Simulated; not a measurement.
# Magnetic order in a calculation of Mn₅Ge₃

Mn₅Ge₃, hexagonal, space group P6₃/mcm (No. 193). Collinear spins, PBEsol. Arrows show the moments; their direction in space is only a way to draw them. Other atoms are drawn small. Thin lines mark a cell that repeats in the calculation.

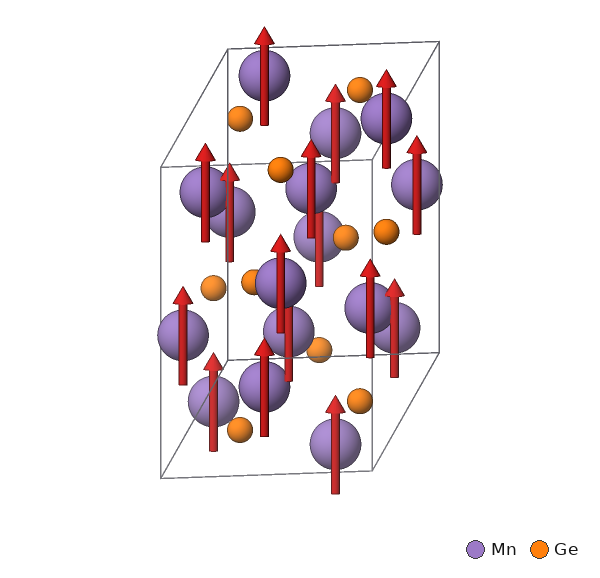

The Mn atoms carry 2.17 to 3.04 μB each, as the program attributes them to the atoms. Weaker moments, up to 0.12 μB on Ge, have no arrow. All Mn moments point the same way: the order is ferromagnetic. One run doesn't tell whether another order has a lower energy.

Measured cost: 3 s on 1 × NVIDIA GB200 (shared by up to 2 runs) with 32 threads of Arm Neoverse V2, shared host (SCF, PBEsol, spin-polarised, Mn5Ge3, 16 atoms, k-mesh 6×6×8, cutoff 420 eV).
